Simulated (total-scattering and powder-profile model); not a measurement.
# From a cluster to a crystal: scattering by Mn₃Al

Mn₃Al, cubic, space group Fm3̄m (No. 225); a = 5.716 Å (computed by DFT). The scattering of X-rays by spheres cut from this crystal, 1.2, 3 and 3.6 nm across, was summed over all pairs of atoms (Debye's formula). The particles keep the crystal's positions; real surfaces would relax.

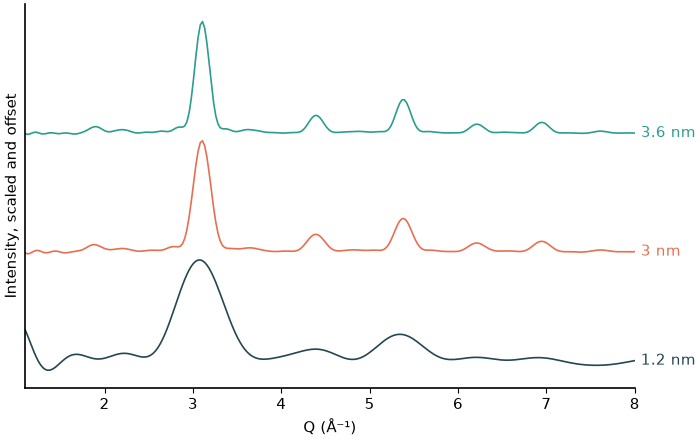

The strongest peak of the largest particle stands at 3.11 Å⁻¹. Its width at half height, counted from the valleys beside it, shrinks from 0.58 Å⁻¹ at 1.2 nm to 0.19 Å⁻¹ at 3.6 nm. A sphere of diameter D gives peaks about 7/D wide, 0.19 Å⁻¹ for 3.6 nm. The smallest particle has only 65 atoms, the largest 2085. With so few, the lines of the crystal become broad humps.
